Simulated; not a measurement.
Nudged elastic band, with input and output: C$_{3}$H$_{10}$BF

System: C$_{3}$H$_{10}$BF.
Method: RKS PBE0-D4/def2-SVP.

Figures and captions count atoms from 1; the log counts them from 0 in places.

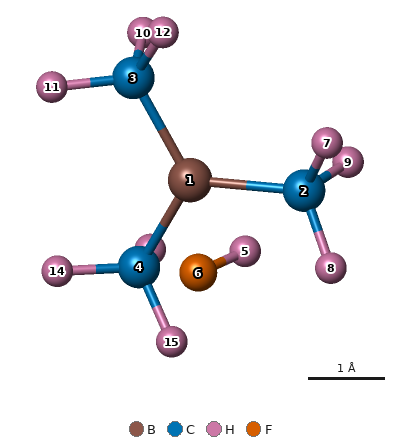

The starting structure (ball-and-stick view, seen at a tilt; atoms are numbered from 1 in the order of the input).

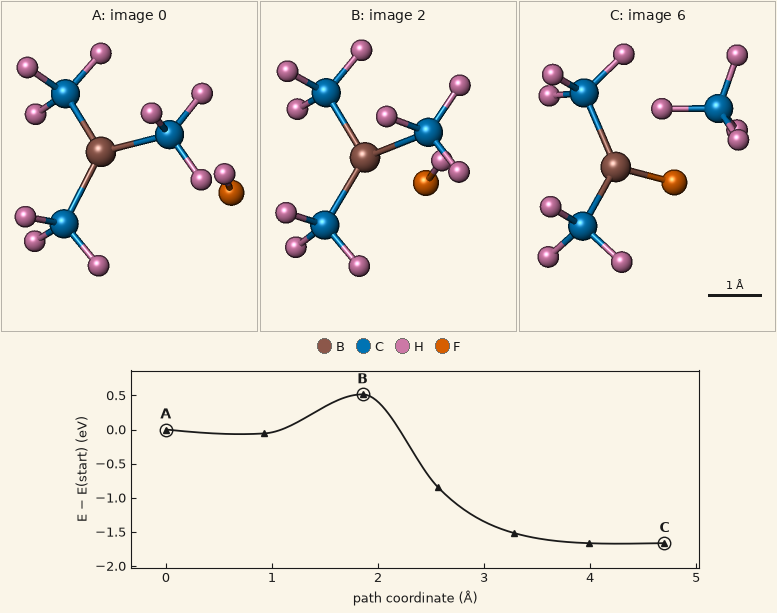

Images of the last band (counted from 0; ball-and-stick, seen at a tilt) above the energy along the path; the line is a cubic interpolation that uses the forces. The highest image is number 2, 0.515 eV above the start and 2.179 eV above the end (the climbing image); the end lies 1.665 eV below the start. The path is 4.70 Å long. The band converged in 15 iterations. The end points carry forces over 0.1 eV/Å, so they aren't fully relaxed minima and the barriers are approximate.

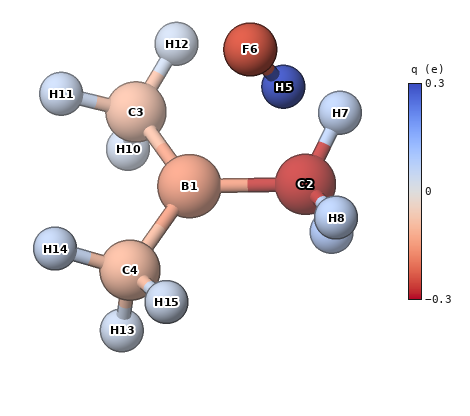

Mulliken charges, as the colour of each atom (ball-and-stick view, seen at a tilt; atoms are numbered from 1 in the order of the input). By element: B −0.15, C −0.27 to −0.10, H +0.04 to +0.28 and F −0.23 e.

The input that produced these results follows, with the program's output.

**The input**
```yaml
crystal:
  periodic: [false, false, false]
  atoms:
    - {symbol: B, position_ang: [-0.129375, -0.254896, -0.105644]}
    - {symbol: C, position_ang: [0.994494, -0.232117, 1.001897]}
    - {symbol: C, position_ang: [0.269203, -0.438776, -1.609714]}
    - {symbol: C, position_ang: [-1.636831, -0.269014, 0.321343]}
    - {symbol: H, position_ang: [0.952979, 1.926624, 0.771915]}
    - {symbol: F, position_ang: [0.698949, 2.755999, 0.449328]}
    - {symbol: H, position_ang: [1.973278, 0.131186, 0.670293]}
    - {symbol: H, position_ang: [0.711775, 0.241011, 1.948537]}
    - {symbol: H, position_ang: [1.164463, -1.288184, 1.260013]}
    - {symbol: H, position_ang: [0.239971, -1.518456, -1.820369]}
    - {symbol: H, position_ang: [-0.440372, 0.017616, -2.303956]}
    - {symbol: H, position_ang: [1.278891, -0.103438, -1.856514]}
    - {symbol: H, position_ang: [-1.938289, -1.324373, 0.400843]}
    - {symbol: H, position_ang: [-2.302246, 0.174231, -0.423260]}
    - {symbol: H, position_ang: [-1.836791, 0.182586, 1.295489]}
basis:
  gaussian: {orbitals: def2-SVP}
hamiltonian: {xc: pbe0, dispersion: d4}
neb:
  images: 5
  climbing: true
  max_iterations: 40
  initial_path: idpp
  final_atoms:
    - {symbol: B, position_ang: [-0.695950, 0.581102, -0.737943]}
    - {symbol: C, position_ang: [1.705844, -0.143986, 1.694939]}
    - {symbol: C, position_ang: [0.097319, -0.185896, -1.845222]}
    - {symbol: C, position_ang: [-1.848256, -0.010677, 0.136913]}
    - {symbol: H, position_ang: [1.430534, 0.844564, 1.328085]}
    - {symbol: F, position_ang: [-0.413336, 1.880032, -0.575993]}
    - {symbol: H, position_ang: [2.769507, -0.309265, 1.525924]}
    - {symbol: H, position_ang: [1.492073, -0.206669, 2.761538]}
    - {symbol: H, position_ang: [1.134827, -0.908508, 1.167816]}
    - {symbol: H, position_ang: [0.163374, -1.260189, -1.665320]}
    - {symbol: H, position_ang: [-0.437748, -0.059381, -2.795989]}
    - {symbol: H, position_ang: [1.099512, 0.221444, -1.995619]}
    - {symbol: H, position_ang: [-1.752419, -1.084026, 0.309319]}
    - {symbol: H, position_ang: [-2.793827, 0.136213, -0.402241]}
    - {symbol: H, position_ang: [-1.951354, 0.505241, 1.093993]}
```

Launch command:
```bash
dft run in.yaml --threads 8 --pin off --events-out ev --progress --plain --max-ram 19148MiB
```

**What the program printed**
```
Functional definition: PBE0
  name "PBE0"
  cite "Adamo & Barone, J. Chem. Phys. 110, 6158 (1999) doi:10.1063/1.478522"
  cite "Perdew, Burke & Ernzerhof, Phys. Rev. Lett. 77, 3865 (1996) doi:10.1103/PhysRevLett.77.3865"
  parent pbe
  parameter a = 0.25
  parameter kappa = 0.804
  parameter beta = 0.06672455060314922
  exchange = (1 - a)*pbe_x(kappa = kappa, mu = beta*pi^2/3) + a*exact_x
  correlation = pbe_c(beta = beta)
1344 factors; integrals over basis functions are off by at most 3.5e-4 eV
mean field evaluation 1: about -6644.6825 eV, gradient 6.8e1 eV
mean field evaluation 2: about -6643.3915 eV, gradient 7.1e1 eV
mean field evaluation 4: about -6655.2244 eV, gradient 1.8e0 eV
mean field evaluation 8: about -6655.2626 eV, gradient 8.9e-2 eV
mean field -6655.26265500 eV, -244.5763914723 hartree, gradient 4.8e-5 eV, S^2 0.000000; 0 other end points of the search recorded, 0 dependent functions left out
the calculation of the forces begins
reference -6655.26268171 eV, -244.5763924538 hartree; 21, 21 occupied and 99, 99 virtual orbitals, 1344 factors
1343 factors; integrals over basis functions are off by at most 9.5e-4 eV
mean field evaluation 16: about -6646.5771 eV, gradient 6.7e1 eV
mean field -6656.94783657 eV, -244.6383207525 hartree, gradient 2.9e-5 eV, S^2 0.000000; 0 other end points of the search recorded, 0 dependent functions left out
[... from here on the field's lines of each further geometry are left out, up to the last ...]
WARN: NEB end point (image 0): max|allowed force component| = 2.630e-1 eV/Å (the criterion of neb.relax_end_points is 1.000e-2). That is over neb.f_tol: it is no minimum, so the barrier can be far off. Relax it first
WARN: NEB end point (image 6): max|allowed force component| = 2.880e-1 eV/Å (the criterion of neb.relax_end_points is 1.000e-2). That is over neb.f_tol: it is no minimum, so the barrier can be far off. Relax it first
NEB iter   1: max|band force component| = 5.667e0 eV/Å  barrier→ = 5.0220 eV  barrier← = 6.6866 eV  Δτ_max = 0.2000 Å  (183 SCF iters)
NEB iter   2: max|band force component| = 3.679e0 eV/Å  barrier→ = 3.0643 eV  barrier← = 4.7288 eV  Δτ_max = 0.2000 Å  (146 SCF iters)
NEB iter   3: max|band force component| = 2.676e1 eV/Å  barrier→ = 2.6610 eV  barrier← = 4.3256 eV  Δτ_max = 0.1016 Å  (153 SCF iters)
NEB iter   4: max|band force component| = 8.504e0 eV/Å  barrier→ = 1.3086 eV  barrier← = 2.9732 eV  Δτ_max = 0.2000 Å  (143 SCF iters)
NEB iter   5: max|band force component| = 3.076e0 eV/Å  barrier→ = 0.5558 eV  barrier← = 2.2203 eV  Δτ_max = 0.2000 Å  (139 SCF iters)
NEB iter   6: max|band force component| = 3.826e0 eV/Å  barrier→ = 0.4709 eV  barrier← = 2.1354 eV  Δτ_max = 0.0997 Å  (137 SCF iters)
NEB iter   7: max|band force component| = 9.522e-1 eV/Å  barrier→ = 0.1853 eV  barrier← = 1.8498 eV  Δτ_max = 0.1001 Å  (141 SCF iters)
NEB iter   8: max|band force component| = 3.655e-1 eV/Å  barrier→ = 0.1454 eV  barrier← = 1.8099 eV  CI = image 2  Δτ_max = 0.1989 Å  (133 SCF iters)
NEB iter   9: max|band force component| = 5.252e-1 eV/Å  barrier→ = 0.3137 eV  barrier← = 1.9782 eV  CI = image 2  Δτ_max = 0.0993 Å  (136 SCF iters)
NEB iter  10: max|band force component| = 6.992e-1 eV/Å  barrier→ = 0.3694 eV  barrier← = 2.0339 eV  CI = image 2  Δτ_max = 0.0996 Å  (140 SCF iters)
NEB iter  11: max|band force component| = 4.708e-1 eV/Å  barrier→ = 0.4784 eV  barrier← = 2.1429 eV  CI = image 2  Δτ_max = 0.0995 Å  (137 SCF iters)
NEB iter  12: max|band force component| = 6.591e-1 eV/Å  barrier→ = 0.4815 eV  barrier← = 2.1460 eV  CI = image 2  Δτ_max = 0.1023 Å  (141 SCF iters)
NEB iter  13: max|band force component| = 4.782e-1 eV/Å  barrier→ = 0.5162 eV  barrier← = 2.1807 eV  CI = image 2  Δτ_max = 0.0397 Å  (141 SCF iters)
NEB iter  14: max|band force component| = 6.700e-2 eV/Å  barrier→ = 0.5151 eV  barrier← = 2.1796 eV  CI = image 2  Δτ_max = 0.0091 Å  (137 SCF iters)
the calculation of the forces begins
reference -6656.94688663 eV, -244.6382858429 hartree; 21, 21 occupied and 99, 99 virtual orbitals, 1344 factors
these checks for a lower state are left out or cut short: stability, starts, cluster_reference, orbital_swaps, neighbouring_geometries, increment
1344 factors; integrals over basis functions are off by at most 9.3e-4 eV
mean field -6656.95111735 eV, -244.6384413190 hartree, gradient 1.8e-6 eV, S^2 0.000000; 0 other end points of the search recorded, 0 dependent functions left out
the calculation of the forces begins
reference -6656.95114818 eV, -244.6384424520 hartree; 21, 21 occupied and 99, 99 virtual orbitals, 1344 factors
NEB iter  15: max|band force component| = 4.014e-2 eV/Å  barrier→ = 0.5146 eV  barrier← = 2.1791 eV  CI = image 2  CI's point: of a kind that is not told: the force calls were inconclusive, a negative curvature could not be distinguished from the path's own, the only one lies far off the path, or fixed occupations may fill a level only in part  Δτ_max = 0.0000 Å  (942 SCF iters)
Total energy: -6654.94859973 eV, -244.5648501538 hartree
Atom 0 at    -0.121354     0.190729    -0.136413 Å, force     0.016773     0.001850     0.016906 eV/Å
Atom 1 at     1.087736    -0.132755     1.083311 Å, force    -0.012357     0.007788    -0.013159 eV/Å
Atom 2 at     0.352370    -0.258547    -1.575510 Å, force    -0.003720     0.014137    -0.005917 eV/Å
Atom 3 at    -1.585411    -0.084070     0.391187 Å, force    -0.004619     0.015833    -0.005689 eV/Å
Atom 4 at     0.733465     1.134977     0.622187 Å, force     0.000257    -0.044700     0.003949 eV/Å
Atom 5 at     0.135206     1.858958    -0.031245 Å, force    -0.005920     0.028018    -0.008646 eV/Å
Atom 6 at     2.156842    -0.005109     0.852194 Å, force     0.000982     0.000641     0.002055 eV/Å
Atom 7 at     0.888592     0.108211     2.139208 Å, force     0.002117     0.000584     0.001502 eV/Å
Atom 8 at     0.882497    -1.209250     0.975726 Å, force     0.002005     0.001961     0.002171 eV/Å
Atom 9 at     0.270672    -1.351641    -1.694201 Å, force     0.001167    -0.004661     0.003593 eV/Å
Atom 10 at    -0.298235     0.194795    -2.341096 Å, force     0.000557    -0.004964    -0.000551 eV/Å
Atom 11 at     1.390092     0.028267    -1.806244 Å, force    -0.001722    -0.002499     0.002018 eV/Å
Atom 12 at    -1.802753    -1.164832     0.407701 Å, force     0.003823    -0.005413     0.001680 eV/Å
Atom 13 at    -2.319619     0.378455    -0.288515 Å, force    -0.000960    -0.005467     0.001381 eV/Å
Atom 14 at    -1.770000     0.311811     1.401912 Å, force     0.001618    -0.003108    -0.001292 eV/Å
Dipole moment:     0.204690    -0.276019     0.226001 e Å
```

**The last band as extended XYZ (Å, eV, eV/Å)**
```
15
Properties=species:S:1:pos:R:3:forces:R:3 image=0 energy=-6655.46315
B    -0.1294   -0.2549   -0.1056    0.0183   0.1579   0.0043
C     0.9945   -0.2321    1.0019   -0.0883   0.0459  -0.0905
C     0.2692   -0.4388   -1.6097   -0.0026   0.0313   0.1348
C    -1.6368   -0.2690    0.3213    0.1361   0.0192  -0.0090
H     0.9530    1.9266    0.7719    0.0044   0.0112   0.0036
F     0.6989    2.7560    0.4493   -0.0386  -0.1815  -0.0223
H     1.9733    0.1312    0.6703    0.2242   0.1024  -0.0844
H     0.7118    0.2410    1.9485   -0.0714   0.1281   0.2154
H     1.1645   -1.2882    1.2600    0.0233  -0.2553   0.0446
H     0.2400   -1.5185   -1.8204   -0.0134  -0.2462  -0.0283
H    -0.4404    0.0176   -2.3040   -0.1931   0.1172  -0.1747
H     1.2789   -0.1034   -1.8565    0.2630   0.0854  -0.0578
H    -1.9383   -1.3244    0.4008   -0.0487  -0.2430   0.0122
H    -2.3022    0.1742   -0.4233   -0.1678   0.1122  -0.2017
H    -1.8368    0.1826    1.2955   -0.0456   0.1153   0.2538
15
Properties=species:S:1:pos:R:3:forces:R:3 image=1 energy=-6655.52057
B    -0.0892   -0.1336   -0.0756    0.0061  -0.0364   0.0089
C     1.0344   -0.2732    1.0447   -0.0049  -0.0161  -0.0054
C     0.3226   -0.3230   -1.5816   -0.0061  -0.0046  -0.0031
C    -1.5985   -0.1511    0.3664   -0.0033  -0.0049  -0.0043
H     0.7969    1.6869    0.6330    0.0085   0.0626   0.0028
F     0.2996    2.2600    0.0947    0.0256   0.0477   0.0210
H     2.0551    0.0295    0.7546   -0.0136   0.0010  -0.0112
H     0.7884    0.1376    2.0386   -0.0116   0.0005  -0.0126
H     1.0960   -1.3680    1.1965    0.0199  -0.0197   0.0222
H     0.2650   -1.4083   -1.7925   -0.0007  -0.0068  -0.0116
H    -0.3665    0.1652   -2.2869   -0.0073  -0.0037   0.0063
H     1.3528   -0.0120   -1.8115   -0.0052  -0.0042  -0.0005
H    -1.9040   -1.2142    0.4112   -0.0121  -0.0057  -0.0002
H    -2.2710    0.3331   -0.3575    0.0059  -0.0052  -0.0073
H    -1.7816    0.2712    1.3660   -0.0013  -0.0044  -0.0050
15
Properties=species:S:1:pos:R:3:forces:R:3 image=2 energy=-6654.94857
B    -0.1214    0.1907   -0.1364    0.0168   0.0019   0.0169
C     1.0877   -0.1328    1.0833   -0.0124   0.0078  -0.0132
C     0.3524   -0.2585   -1.5755   -0.0037   0.0141  -0.0059
C    -1.5854   -0.0841    0.3912   -0.0046   0.0158  -0.0057
H     0.7335    1.1350    0.6222    0.0003  -0.0447   0.0039
F     0.1352    1.8590   -0.0312   -0.0059   0.0280  -0.0086
H     2.1568   -0.0051    0.8522    0.0010   0.0006   0.0021
H     0.8886    0.1082    2.1392    0.0021   0.0006   0.0015
H     0.8825   -1.2092    0.9757    0.0020   0.0020   0.0022
H     0.2707   -1.3516   -1.6942    0.0012  -0.0047   0.0036
H    -0.2982    0.1948   -2.3411    0.0006  -0.0050  -0.0006
H     1.3901    0.0283   -1.8062   -0.0017  -0.0025   0.0020
H    -1.8028   -1.1648    0.4077    0.0038  -0.0054   0.0017
H    -2.3196    0.3785   -0.2885   -0.0010  -0.0055   0.0014
H    -1.7700    0.3118    1.4019    0.0016  -0.0031  -0.0013
15
Properties=species:S:1:pos:R:3:forces:R:3 image=3 energy=-6656.31199
B    -0.2923    0.4367   -0.3267   -0.4146   0.6155  -0.4627
C     1.2282   -0.1113    1.2187    0.3445   0.0754   0.3311
C     0.3374   -0.2409   -1.5985   -0.0363   0.0411  -0.0596
C    -1.6068   -0.0644    0.3765   -0.0563   0.0438  -0.0399
H     0.8593    0.8357    0.7712    0.3039  -0.7411   0.3656
F    -0.0866    1.8219   -0.2477   -0.5588  -0.0902  -0.5424
H     2.2914   -0.0772    0.9714    0.3303  -0.1586   0.2943
H     1.0056    0.0387    2.2773    0.2851  -0.1541   0.3400
H     0.8283   -1.0869    0.9114   -0.1241   0.3121  -0.1495
H     0.2530   -1.3361   -1.6590   -0.0337   0.0307   0.0940
H    -0.2748    0.1791   -2.4159    0.0572  -0.0567  -0.1852
H     1.3794    0.0501   -1.7993   -0.0254   0.0513   0.0169
H    -1.7671   -1.1526    0.3908    0.0959   0.0186  -0.0373
H    -2.3952    0.3732   -0.2608   -0.1887  -0.0351   0.0646
H    -1.7597    0.3340    1.3907    0.0211   0.0471  -0.0300
15
Properties=species:S:1:pos:R:3:forces:R:3 image=4 energy=-6656.97799
B    -0.4863    0.5383   -0.5267   -0.1342   0.0715  -0.1380
C     1.3759   -0.1415    1.3659    0.0981  -0.0102   0.0967
C     0.2734   -0.2069   -1.6764   -0.0337   0.0200  -0.0484
C    -1.6823   -0.0280    0.3119   -0.0471   0.0214  -0.0350
H     1.0066    0.7871    0.9193    0.0935  -0.0289   0.0948
F    -0.2404    1.8606   -0.4036   -0.1001   0.0226  -0.1007
H     2.4492   -0.2037    1.1539    0.1016  -0.0755   0.1159
H     1.1806   -0.0887    2.4428    0.1105  -0.0760   0.1068
H     0.8712   -1.0217    0.9477    0.0278   0.0410   0.0238
H     0.2185   -1.3035   -1.6330   -0.0196   0.0175   0.0207
H    -0.2351    0.1145   -2.6030    0.0244  -0.0454  -0.1203
H     1.3245    0.1044   -1.7747   -0.0357   0.0326   0.0138
H    -1.7395   -1.1246    0.3551    0.0218   0.0137  -0.0214
H    -2.5866    0.3314   -0.2111   -0.1234  -0.0323   0.0299
H    -1.7296    0.3824    1.3320    0.0163   0.0280  -0.0387
15
Properties=species:S:1:pos:R:3:forces:R:3 image=5 energy=-6657.12868
B    -0.6201    0.5842   -0.6622   -0.0123   0.0002  -0.0121
C     1.5449   -0.1794    1.5342    0.0149  -0.0005   0.0147
C     0.1820   -0.1790   -1.7715   -0.0064   0.0009  -0.0095
C    -1.7752    0.0010    0.2222   -0.0100   0.0009  -0.0069
H     1.2246    0.7900    1.1312    0.0186   0.0004   0.0182
F    -0.3470    1.8899   -0.5120   -0.0089   0.0074  -0.0093
H     2.6168   -0.3140    1.3401    0.0145  -0.0081   0.0160
H     1.3563   -0.2003    2.6153    0.0154  -0.0081   0.0149
H     0.9850   -0.9924    1.0532    0.0100   0.0027   0.0095
H     0.1503   -1.2730   -1.6735   -0.0049   0.0021  -0.0028
H    -0.2677    0.0776   -2.7483   -0.0039  -0.0051  -0.0121
H     1.2299    0.1555   -1.8184   -0.0086   0.0048  -0.0038
H    -1.7768   -1.0958    0.2892   -0.0026   0.0020  -0.0049
H    -2.7348    0.3047   -0.2351   -0.0125  -0.0042  -0.0031
H    -1.7681    0.4310    1.2357   -0.0034   0.0046  -0.0089
15
Properties=species:S:1:pos:R:3:forces:R:3 image=6 energy=-6657.12767
B    -0.6654    0.6457   -0.7120    0.0249   0.0786   0.0170
C     1.6921   -0.3000    1.6883   -0.0047   0.0081  -0.0058
C     0.0937   -0.1085   -1.8516   -0.0714   0.0418   0.1225
C    -1.8471    0.0713    0.1348    0.1233   0.0252  -0.0755
H     1.4652    0.7159    1.3654   -0.0732   0.2667  -0.0978
F    -0.3218    1.9212   -0.4924    0.0202   0.0532   0.0144
H     2.7472   -0.5081    1.5129    0.2860  -0.0568  -0.0472
H     1.4725   -0.3995    2.7509   -0.0597  -0.0274   0.2880
H     1.0869   -1.0123    1.1273   -0.1639  -0.1841  -0.1526
H     0.1081   -1.1916   -1.7194    0.0009  -0.2858   0.0366
H    -0.4319    0.0853   -2.7962   -0.1361   0.0609  -0.2102
H     1.1146    0.2569   -1.9830    0.2594   0.1076  -0.0268
H    -1.8029   -1.0119    0.2595    0.0136  -0.2859   0.0298
H    -2.7830    0.2868   -0.3981   -0.2064   0.0628  -0.1393
H    -1.9283    0.5487    1.1137   -0.0129   0.1351   0.2471
```

**Results in brief**

- outcome: converged
- highest image above the start: 0.515 eV
- highest image above the end: 2.179 eV
- dipole moment (one image of the band): 1.98 D
- hardware: 8 threads of Arm Neoverse V1, 23 GiB of memory available, shared host
- wall time: 1.8 min (CPU time 13 min)
- peak memory: 0.63 GiB
